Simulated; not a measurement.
## Angle-resolved view of four-layer PtSeS

Wanted: the bands by layer, the work function or ionisation potential, and valence spectra of four-layer PtSeS. Spin–orbit coupling is left out of the bands unless a step names it.

Main program and level: unnamed code; DFT, PBEsol, plane-wave PAW, default files, scalar-relativistic, in the first sound run; inputs show where later runs differ.

**1. Starting point**

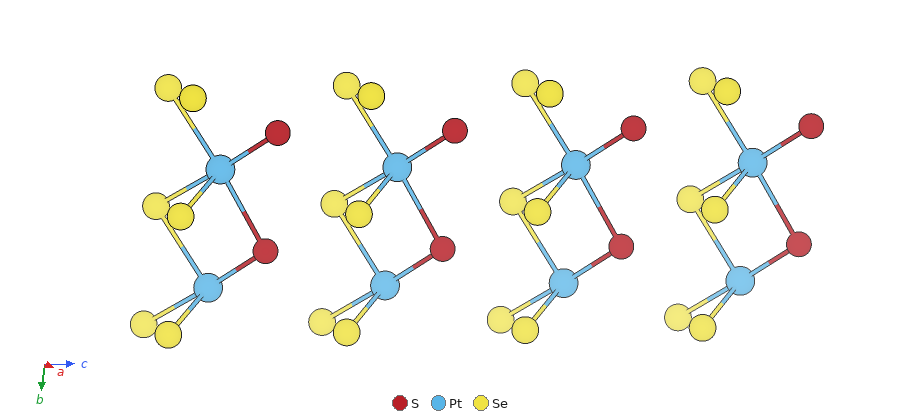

The starting structure, seen from the side, with the c axis across the page (sulfur red, platinum blue, selenium yellow). 1×2×1 cells are drawn. Bonds to atoms that aren't drawn are left out. Some periodic images of atoms are drawn too.

The cell holds 12 atoms: 4 S, 4 Pt and 4 Se. Its edges and angles: a = 3.628 Å, b = 3.628 Å, c = 33.822 Å, α = 90.0°, β = 90.0°, γ = 120.0°. It derives from PtSeS. How the cell was made: sheets cut from a layered crystal; 4 sheets. Regions: L1, 1 atom (1 S); L2, 1 atom (1 Pt); L3, 1 atom (1 Se); mid, 2 atoms (1 Se and 1 S); rest, 7 atoms (2 S, 3 Pt and 2 Se). Vacuum lies along c.

As a file:

```cif
data_structure
_symmetry_space_group_name_H-M 'P 1'
_symmetry_Int_Tables_number 1
_cell_length_a 3.6280
_cell_length_b 3.6280
_cell_length_c 33.8219
_cell_angle_alpha 90.000
_cell_angle_beta 90.000
_cell_angle_gamma 120.000
_cell_volume 385.54
loop_
_atom_site_label
_atom_site_type_symbol
_atom_site_fract_x
_atom_site_fract_y
_atom_site_fract_z
_atom_site_occupancy
S1 S 0.66667 0.33333 0.74008 1
Pt2 Pt 0.33333 0.66667 0.70478 1
Se3 Se 0.00000 0.00000 0.66665 1
S4 S 0.66667 0.33333 0.60469 1
Pt5 Pt 0.33333 0.66667 0.57009 1
Se6 Se 0.00000 0.00000 0.53148 1
S7 S 0.66667 0.33333 0.46853 1
Pt8 Pt 0.33333 0.66667 0.43400 1
Se9 Se 0.00000 0.00000 0.39538 1
S10 S 0.66667 0.33333 0.33350 1
Pt11 Pt 0.33333 0.66667 0.29914 1
Se12 Se 0.00000 0.00000 0.25943 1
```

**2. Bands by layer**

The main run: bands along the zone's path, each state's share in the top and middle regions, the DOS and the planar potential.

Contents of input.yaml:

```yaml
crystal:
  lattice:
    - [3.628034766, 0.0, 0.0]
    - [-1.814017383, 3.1419702732, 0.0]
    - [0.0, 0.0, 33.8218928306]
  atoms:
    - { symbol: S, position: [0.6666666667, 0.3333333333, 0.7400844079] }
    - { symbol: Pt, position: [0.3333333333, 0.6666666667, 0.7047812482] }
    - { symbol: Se, position: [0.0, 0.0, 0.6666512389] }
    - { symbol: S, position: [0.6666666667, 0.3333333333, 0.60469321] }
    - { symbol: Pt, position: [0.3333333333, 0.6666666667, 0.570085807] }
    - { symbol: Se, position: [0.0, 0.0, 0.5314846425] }
    - { symbol: S, position: [0.6666666667, 0.3333333333, 0.4685266989] }
    - { symbol: Pt, position: [0.3333333333, 0.6666666667, 0.4340011807] }
    - { symbol: Se, position: [0.0, 0.0, 0.3953796971] }
    - { symbol: S, position: [0.6666666667, 0.3333333333, 0.3335030273] }
    - { symbol: Pt, position: [0.3333333333, 0.6666666667, 0.2991417692] }
    - { symbol: Se, position: [0.0, 0.0, 0.2594346084] }
kpoints:
  mp_grid: { grid: [12, 12, 1] }
scf:
  occupations: { method: fermi_dirac, width: 0.02 }
  n_extra_bands: 13
hamiltonian:
  xc: pbesol
  pseudopotentials: { kind: paw }
output:
  forces: true
  write_potential: true
  volumetric_format: []
  dos:
    projected: true
    de: 0.05
    e_range: [-30, 12]
    method: { smearing: { sigma: 0.12, scheme: gaussian } }
  eigenstates:
    kpoints:
      - [0.33333333, 0.33333333, 0.0]
      - [0.3125, 0.3125, 0.0]
      - [0.29166667, 0.29166667, 0.0]
      - [0.27083333, 0.27083333, 0.0]
      - [0.25, 0.25, 0.0]
      - [0.22916667, 0.22916667, 0.0]
      # [... 30 more points ...]
      - [0.375, 0.25, 0.0]
      - [0.35416667, 0.29166667, 0.0]
    e_range: [-8.0, 6.0]
    unfold:
      supercell_matrix: [[1, 0, 0], [0, 1, 0], [0, 0, 1]]
      layers:
        axis: 3
        edges: [0.141168, 0.364441, 0.395347, 0.604172, 0.635672, 0.85835]
efield:
  axis: 3
  dipole_correction: true
```

Run with:

```
dft run input.yaml --threads 8 --pin off --max-ram 20480MiB --backend cpu --events-out ev --progress --plain --runs-dir out
```

Numbers of over 12 decimals in the logs are rounded to 6 here.

The program printed:

```text
scf.n_extra_bands = 13 over 80 filled bands (N_el = 160.0): the run solves 93 bands
Engine: dft, aarch64-unknown-linux-gnu
Pseudopotentials: kind: paw
Pseudopotential: S, paw, valence charge 6, recommended cutoff 420 eV (normal), S.paw
Pseudopotential: Pt, paw, valence charge 18, recommended cutoff 420 eV (normal), Pt.paw
Pseudopotential: Se, paw, valence charge 16, recommended cutoff 420 eV (normal), Se.paw
Functional definition: PBEsol
  exchange = pbesol_x
  correlation = pbesol_c
Crystal: 12 atoms, lattice volume = 385.542 Å³
Basis set: ecut = 420 eV, 7445 PW (Γ), exchange–correlation on 50×50×480 points (8 copies of the dense FFT grid, shifted against one another)
Bands: 93, of which v1, the nominal top of the filled ones, is band 80 counted from 1 (79 counted from 0)
Symmetry: 6 space group operations
Space group: P3m1 (ITA 156), of the structure as read, at distance tolerance 7.3e-5 Å
k-points: 19 of 144 (time reversal used)
Non-local potential: S, projectors of the file, l = 0: 2, l = 1: 2, l = 2: 2
Non-local potential: Pt, projectors of the file, l = 0: 3, l = 1: 2, l = 2: 2, l = 3: 1
Non-local potential: Se, projectors of the file, l = 0: 2, l = 1: 2, l = 2: 3, l = 3: 1
PAW form: soft (Blöchl's): semilocal exchange-correlation on the pseudo side does not see the compensation charge
PAW frozen core: S, regenerated for the run's functional, and the local potential with it (the file was generated under x = pbe(κ = 0.804, μ = 0.219515), c = pbe(β = 0.066725))
PAW frozen core: Pt, regenerated for the run's functional, and the local potential with it (the file was generated under x = pbe(κ = 0.804, μ = 0.219515), c = pbe(β = 0.066725))
PAW frozen core: Se, regenerated for the run's functional, and the local potential with it (the file was generated under x = pbe(κ = 0.804, μ = 0.219515), c = pbe(β = 0.066725))
PAW one-centre angular grid: S, 110 points (default); XC on 64 Gauss nodes
PAW one-centre angular grid: Pt, 590 points (default); XC on 64 Gauss nodes
PAW one-centre angular grid: Se, 590 points (default); XC on 64 Gauss nodes
Initial density: superposition of atomic densities (neutral atoms: chi_scale 0, normalization atom), corrected by the library's trained network
Initial wavefunctions: pseudopotential atomic-orbital guess
Functional: x = pbesol(κ = 0.804, μ = 0.123457), c = pbesol(β = 0.046)
SCF iter   1: F=—  HF=-74776.315273 eV  |F-HF|=—  |Δ(HF+E_count)|=         —  Δρ=3.89e-3  dr2=2.68e-1  ethr=1.77e-3  p=-0.081 e·Å  D=-3.80e-2 V/Å  ΔV_dip=1.29 eV  dr2_dipole=1.35e-1  V_vac-E_F(+/−)=5.65/4.36 eV  ⟨swp⟩=7.8  Hψ=7129  notcnv=0  defer=13
efield: sawtooth ramp at fractional position 0.9498 (placed from the atoms, in the widest stretch of the axis that holds none; the zero of the levels goes with the place), width 0.1000; the density the first Hamiltonian is built on has a dipole p = -0.081 e·Å; the dipole correction subtracts the counter field D = -3.80e-2 V/Å, which shifts the + side's vacuum level by +1.29 eV against the − side's; the planar-averaged density in the ramp window peaks in size at 1.8e-5 e/Å³
preconditioner: auto → LDOS  [insulator: Δε(μ)=0.067 eV  Ē_g=8.854 eV  σ=0.020 eV  W_gap=0.60  n_scr=102 (ndim 8)  ℏωp=17.7 eV  f_vac=0.440  D(μ)=2.98/eV (n_scr^D=12)  ε∞_Penn≈5.0  β→1.0]
SCF iter   2: F=—  HF=-74776.371311 eV  |F-HF|=—  |Δ(HF+E_count)|=   5.60e-2  Δρ=4.95e-3  dr2=6.01e-1  ethr=1.68e-4  p=-0.051 e·Å  D=-2.39e-2 V/Å  ΔV_dip=0.81 eV  dr2_dipole=8.18e-2  V_vac-E_F(+/−)=5.10/4.29 eV  ⟨swp⟩=3.1  Hψ=3099  notcnv=0  defer=95
SCF iter   3: F=—  HF=-74776.336806 eV  |F-HF|=—  |Δ(HF+E_count)|=   3.45e-2  Δρ=2.97e-3  dr2=3.05e-1  ethr=1.68e-4  p=-0.100 e·Å  D=-4.70e-2 V/Å  ΔV_dip=1.59 eV  dr2_dipole=4.60e-2  V_vac-E_F(+/−)=5.90/4.31 eV  ⟨swp⟩=3.2  Hψ=2680  notcnv=0  defer=95
SCF iter   4: F=—  HF=-74776.308787 eV  |F-HF|=—  |Δ(HF+E_count)|=   2.80e-2  Δρ=9.10e-4  dr2=2.40e-2  ethr=1.68e-4  p=-0.082 e·Å  D=-3.87e-2 V/Å  ΔV_dip=1.31 eV  dr2_dipole=9.81e-3  V_vac-E_F(+/−)=5.62/4.31 eV  ⟨swp⟩=2.3  Hψ=2273  notcnv=0  defer=95
SCF iter   5: F=—  HF=-74776.306987 eV  |F-HF|=—  |Δ(HF+E_count)|=   1.80e-3  Δρ=2.85e-4  dr2=1.48e-3  ethr=1.50e-5  p=-0.077 e·Å  D=-3.62e-2 V/Å  ΔV_dip=1.22 eV  dr2_dipole=4.57e-4  V_vac-E_F(+/−)=5.53/4.31 eV  ⟨swp⟩=2.0  Hψ=2407  notcnv=0  defer=95
SCF iter   6: F=—  HF=-74776.306862 eV  |F-HF|=—  |Δ(HF+E_count)|=   1.25e-4  Δρ=1.11e-4  dr2=1.63e-4  ethr=9.25e-7  p=-0.076 e·Å  D=-3.58e-2 V/Å  ΔV_dip=1.21 eV  dr2_dipole=3.90e-5  V_vac-E_F(+/−)=5.52/4.31 eV  ⟨swp⟩=2.0  Hψ=2459  notcnv=0  defer=95
SCF iter   7: F=—  HF=-74776.306870 eV  |F-HF|=—  |Δ(HF+E_count)|=   7.19e-6  Δρ=5.85e-5  dr2=4.66e-5  ethr=1.02e-7  p=-0.076 e·Å  D=-3.58e-2 V/Å  ΔV_dip=1.21 eV  dr2_dipole=9.72e-6  V_vac-E_F(+/−)=5.52/4.31 eV  ⟨swp⟩=2.1  Hψ=2355  notcnv=0  defer=95
SCF iter   8: F=—  HF=-74776.307124 eV  |F-HF|=—  |Δ(HF+E_count)|=   2.55e-4  Δρ=1.93e-5  dr2=7.09e-6  ethr=2.92e-8  p=-0.076 e·Å  D=-3.57e-2 V/Å  ΔV_dip=1.21 eV  dr2_dipole=3.80e-7  V_vac-E_F(+/−)=5.52/4.31 eV  ⟨swp⟩=2.0  Hψ=2199  notcnv=0  defer=95
SCF iter   9: F=—  HF=-74776.307127 eV  |F-HF|=—  |Δ(HF+E_count)|=   2.27e-6  Δρ=7.85e-6  dr2=6.09e-7  ethr=4.43e-9  p=-0.076 e·Å  D=-3.56e-2 V/Å  ΔV_dip=1.21 eV  dr2_dipole=6.94e-9  V_vac-E_F(+/−)=5.52/4.31 eV  ⟨swp⟩=1.9  Hψ=1917  notcnv=0  defer=95
SCF iter  10: F=-74776.307127 eV  HF=-74776.307127 eV  |F-HF|=6.80e-8  |Δ(HF+E_count)|=   4.68e-7  Δρ=2.76e-6  dr2=4.92e-8  ethr=6.25e-11  p=-0.076 e·Å  D=-3.56e-2 V/Å  ΔV_dip=1.21 eV  dr2_dipole=2.45e-9  V_vac-E_F(+/−)=5.52/4.31 eV  ⟨swp⟩=18.5  Hψ=15426  notcnv=0
SCF 1 converged in 10 iterations: F = -74776.307127 eV  dr2 = 4.92e-8
  greatest PAW one-centre occupation: 1.000 electrons in one spin orbital (limit 2), on the Pt atom at site 4 (counted from 0), in its partial waves of l = 0
NSCF: frozen V_eff on 38 k-points
efield: sawtooth ramp at fractional position 0.9498 (kept from the solve that this one continues, or follows in the run), width 0.1000; the density the first Hamiltonian is built on has a dipole p = -0.076 e·Å; the dipole correction subtracts the counter field D = -3.56e-2 V/Å, which shifts the + side's vacuum level by +1.21 eV against the − side's; the planar-averaged density in the ramp window peaks in size at 8.2e-6 e/Å³
WARN: The output density's exchange-correlation potential varies sharply where the density is thin. Do not read a vacuum level from v_tot or v_xc, or from such a field of the output density. On a cell that repeats whose density bears no net charge and no dipole along the vacuum's axis use v_es (v_loc + v_h of the components); under efield.dipole_correction with no amplitude use v_es + v_field, which holds any externa [...]
SCF converged after 10 iterations
Free energy (F): -74776.307127 eV
Harris-Foulkes:  -74776.307127 eV  (|F-HF|=6.80e-8)
Internal energy: -74776.303104 eV  (E = F + TS)
E sigma→0 (E₀):  -74776.305116 eV
Entropy (-TS):   -0.004023 eV (-0.335 meV/atom)
Fermi energy:    5.452615 eV
Dipole field:    D = -0.035587 V/Å  (p = -0.075824 e·Å, saw-weighted, corrected)
Work function:   Φ+ = 5.5176 eV   Φ− = 4.3140 eV
Levels:          The Fermi level and band energies are counted from a zero that moves with the ramp; work functions are not
--- Per-component energies (eV) ---
  E_band       = -3715.028884
  E_kinetic    = 3457.703803
  E_local      = -267139.753256  (includes V_loc(G=0)·N_el)
  E_nonlocal   = -1443.405568
  E_hartree    = 131843.836553
  E_xc         = -1843.313845
  E_vxc        = -1957.165891  (∫ρ·V_xc dr)
  E_paw        = -47075.615061  (= ΣΔE_a)
  E_vpaw       = -318.596638  (= ΣTr[D̂ρ^β])
  E_aug_tail   = -0.001579  (compensation charges beyond the density's cutoff)
  E_efield     = 0.001349  (sawtooth field / dipole correction)
  E_vefield    = -1.549131  (∫n·V_field dr)
  E_ewald      = 107418.814976
  E_core_change = 5.429524  (= ΣΔE_core)
  E_smearing   = -0.004023  (= −TS)
  E_closure    = -0.000000  (closes the sum)
  Σ components = -74776.307127   (vs F -74776.307127, Δ=0.00e0)
--- Forces (eV/Å), atoms counted from 1 ---
  atom   1  S     -0.00000000     0.00000000     0.06431700
  atom   2  Pt     0.00000000    -0.00000000     0.11449694
  atom   3  Se     0.00000000     0.00000000     0.07780713
  atom   4  S     -0.00000000     0.00000000     0.01598710
  atom   5  Pt     0.00000000    -0.00000000    -0.01260616
  atom   6  Se     0.00000000    -0.00000000    -0.05570614
  atom   7  S     -0.00000000    -0.00000000     0.10261732
  atom   8  Pt     0.00000000    -0.00000000    -0.01197738
  atom   9  Se     0.00000000     0.00000000    -0.04427343
  atom  10  S     -0.00000000     0.00000000    -0.03380824
  atom  11  Pt    -0.00000000     0.00000000    -0.18318714
  atom  12  Se     0.00000000    -0.00000000    -0.03371292
  max |Σ_I F_I| component: 4.59e-5 eV/Å
--- Band table (eV; the first three rows and the last of 19) ---
  k-point 0: bands = [... 76 lower, 4.3252, 4.3252, 4.9275, 5.7031, 6.5344, 6.5344, 7.0017, 7.0017, ... 9 higher]
  k-point 1: bands = [... 76 lower, 4.3994, 4.7511, 5.1499, 5.4827, 6.3749, 6.3847, 6.7110, 6.8859, ... 9 higher]
  k-point 2: bands = [... 76 lower, 4.3486, 4.5307, 4.9103, 5.3352, 6.0571, 6.1103, 6.4338, 6.6474, ... 9 higher]
  k-point 18: bands = [... 76 lower, 3.2242, 3.3805, 3.5041, 3.9270, 5.2859, 5.7729, 6.0192, 6.3605, ... 9 higher]
```

Wall time 42 s (8 threads of Arm Neoverse V2, shared host); peak memory 2.4 GiB.

The column dr2 measures how far the density is from self-consistency, as an energy; F and HF (Harris–Foulkes) agree once it is small.

Numbers from this step:

```
free energy                                    : -74776.3071 eV
energy at zero smearing                        : -74776.3051 eV
smearing term TS                               : 0.004023 eV
Fermi energy                                   : 5.453 eV
symmetry operations                            : 6
zero of energy                                 : Fermi level
share of occupied states in no projected shell : 0.0105 of the occupied states in the window
DOS at the Fermi level                         : 3.445 states/eV/cell
work function, upper face                      : 5.518 eV
work function, lower face                      : 4.313 eV
```

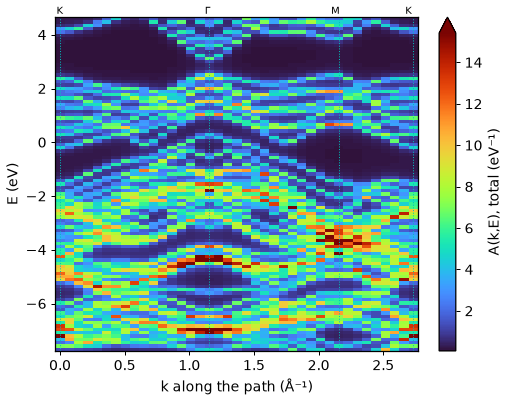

A(k,E), total over k along the path and E. Zero: Fermi level.

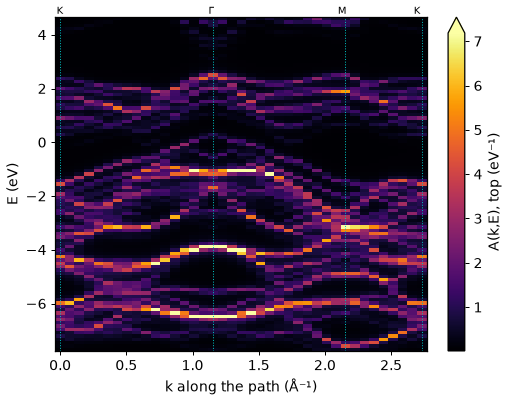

A(k,E), top over k along the path and E. Zero: Fermi level.

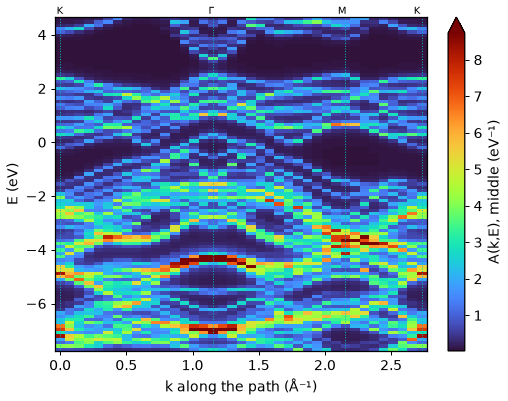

A(k,E), middle over k along the path and E. Zero: Fermi level.

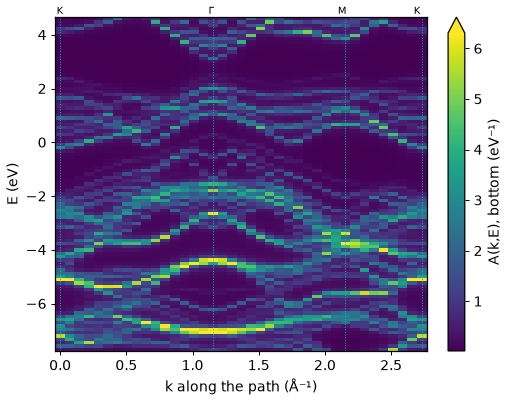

A(k,E), bottom over k along the path and E. Zero: Fermi level.

Peaks of A(k,E) at the labelled points: for each region the eleven nearest the zero at most, each over 6 % of that point's highest, and the highest may be left out; weight and spread sum the levels within three half widths or 0.3 eV, so near peaks share levels. Peaks of the spectral function, the first 40 of 132 rows:

| point | weight on | E (eV) | A (1/eV) | weight near the peak | rms spread of levels (eV) |
| --- | --- | --- | --- | --- | --- |
| K | total | -2.22 | 8.336 | 5 | 0.198 |
| K | total | -2.08 | 8.229 | 4 | 0.156 |
| K | total | -1.96 | 7.726 | 3 | 0.115 |
| K | total | -1.52 | 6.599 | 1 | 0 |
| K | total | -0.16 | 6.439 | 1 | 0 |
| K | total | 0.32 | 6.803 | 2 | 0.123 |
| K | total | 0.56 | 6.768 | 2 | 0.123 |
| K | total | 0.9 | 6.571 | 1 | 0 |
| K | total | 1.34 | 6.689 | 1 | 0 |
| K | total | 1.68 | 6.667 | 2 | 0.153 |
| K | total | 1.98 | 6.73 | 1 | 0 |
| K | top | -2.36 | 1.057 | 0.961 | 0.208 |
| K | top | -2.22 | 1.743 | 1.144 | 0.186 |
| K | top | -2.06 | 1.812 | 0.952 | 0.115 |
| K | top | -1.94 | 3.844 | 0.952 | 0.115 |
| K | top | -1.52 | 5.333 | 0.834 | 0 |
| K | top | 0.32 | 1.174 | 0.34 | 0.123 |
| K | top | 0.56 | 1.181 | 0.34 | 0.123 |
| K | top | 0.9 | 2.534 | 0.395 | 0 |
| K | top | 1.34 | 2.209 | 0.331 | 0 |
| K | top | 1.68 | 2.083 | 0.711 | 0.152 |
| K | top | 1.98 | 2.642 | 0.4 | 0 |
| K | middle | -2.22 | 3.251 | 2.344 | 0.197 |
| K | middle | -2.08 | 4.774 | 1.816 | 0.151 |
| K | middle | -1.96 | 2.934 | 1.326 | 0.101 |
| K | middle | -1.52 | 0.923 | 0.125 | 0 |
| K | middle | -0.16 | 1.543 | 0.233 | 0 |
| K | middle | 0.32 | 3.761 | 1.134 | 0.123 |
| K | middle | 0.56 | 3.816 | 1.134 | 0.123 |
| K | middle | 0.9 | 1.639 | 0.236 | 0 |
| K | middle | 1.34 | 2.578 | 0.388 | 0 |
| K | middle | 1.68 | 1.932 | 0.753 | 0.148 |
| K | middle | 1.98 | 3.156 | 0.473 | 0 |
| K | bottom | -2.5 | 3.116 | 1.863 | 0.185 |
| K | bottom | -2.36 | 2.954 | 1.65 | 0.175 |
| K | bottom | -2.24 | 2.742 | 1.241 | 0.157 |
| K | bottom | -2.08 | 1.312 | 0.898 | 0.121 |
| K | bottom | -0.16 | 4.333 | 0.687 | 0 |
| K | bottom | 0.32 | 1.342 | 0.411 | 0.123 |
| K | bottom | 0.56 | 1.512 | 0.411 | 0.123 |

The DOS has structure finer than the step of the table below, so its rows give means over 2 eV, whole bins alone (the curve runs from -18.1 to 4.33 eV). Peaks (eV: height): total -6.7: 12.8, -4.7: 14.5, -3.6: 15.6, -2.2: 11.3; Pt 5d -6.7: 6.54, -4.6: 9.29, -3.7: 11.2, 0.6: 2.97; S 3p -7.5: 2.91, -7.0: 3.38, -6.2: 3.27, -1.9: 3.83; Se 4p -7.0: 3.23, -2.8: 3.01, -2.1: 3.50, 0.6: 2.94; Pt 6s -15.1: 0.661, -7.6: 0.801, -5.1: 0.396, -3.6: 0.612.

* holds the states left over by the projection beside any projected weight of its own. The DOS by E, zero at the Fermi level; means over each step; 7 of 8 lines; values in states/eV/cell:

| E (eV) | total | Pt 5d | S 3p | Se 4p | Pt 6s | S 3s | Se 4s |
| --- | --- | --- | --- | --- | --- | --- | --- |
| -16 | 1.11 | 0.0142 | 0.0251 | 0.0294 | 0.277 | 0.313 | 0.447 |
| -14 | 6.44 | 0.545 | 0.109 | 0.136 | 0.295 | 2.59 | 2.73 |
| -12 | 0.451 | 0.0398 | 0.00617 | 0.00211 | 0.00511 | 0.279 | 0.116 |
| -10 | 0 | 0 | 0 | 0 | 0 | 0 | 0 |
| -8 | 3.93 | 1.24 | 1.18 | 1.10 | 0.305 | 0.0404 | 0.0400 |
| -6 | 10.6 | 5.14 | 2.39 | 2.27 | 0.305 | 0.172 | 0.179 |
| -4 | 11.7 | 7.41 | 1.76 | 1.80 | 0.286 | 0.185 | 0.142 |
| -2 | 8.77 | 2.81 | 2.83 | 2.67 | 0.0829 | 0.0937 | 0.0798 |
| 0 | 4.07 | 1.19 | 1.22 | 1.29 | 0.0307 | 0.106 | 0.0819 |
| 2 | 4.93 | 1.31 | 1.53 | 1.75 | 0.0388 | 0.0596 | 0.0429 |

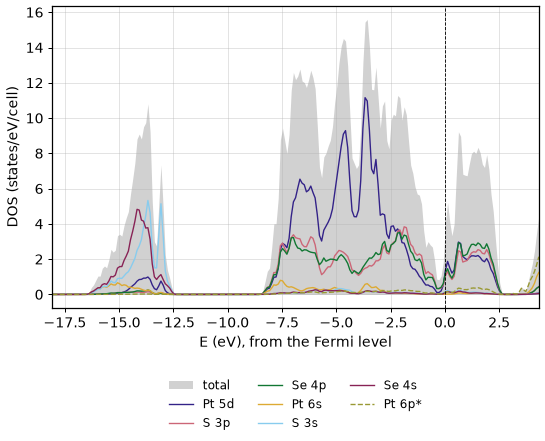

DOS against E.

This run's widths, added to any smearing of the DOS itself: Gaussian 0.6 eV, Lorentzian 0.1 eV. The intensity by binding energy, zero at the Fermi level; values in % of the maximum within 13 eV:

| binding energy (eV) | 21.2 eV | 40.8 eV | 250 eV | 1486.7 eV | 9251.7 eV |
| --- | --- | --- | --- | --- | --- |
| 0 | 7.34 | 2.42 | 8.79 | 4.00 | 3.53 |
| 2 | 83.5 | 42.6 | 86.7 | 50.9 | 43.9 |
| 4 | 79.0 | 75.6 | 46.7 | 80.9 | 79.7 |
| 6 | 92.0 | 78.5 | 79.0 | 73.7 | 69.0 |
| 8 | 18.6 | 5.97 | 17.8 | 13.3 | 14.2 |
| 10 | 0.460 | 0.333 | 0.686 | 0.486 | 0.543 |
| 12 | - | 0.570 | 3.04 | 1.12 | 1.51 |
| 14 | - | 10.8 | 98.7 | 51.2 | 91.4 |
| 16 | - | 0.519 | 9.25 | 4.73 | 10.1 |
| 18 | - | 0.0650 | 0.305 | 0.164 | 0.260 |

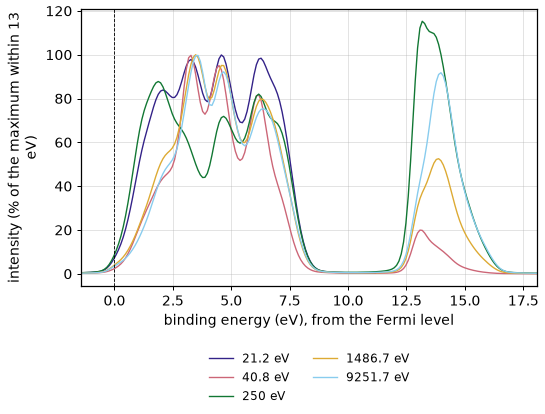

Intensity, plotted against binding energy.

[end of part 1 of 2]

[Logs are printed without paths, hosts, clocks, repeated set-up lines and the standing remarks that a program may print on its own settings, such as how far it seeks lower states.]

[Hosts, paths, dates, database ids (printed as entryN), source tags and the programs' standing remarks are cut or masked in the printed files.]

[Maps of the electrostatic potential energy from the program leave out the sawtooth potential of an applied field or a dipole correction, so their vacuum need not be flat; work functions include it.]
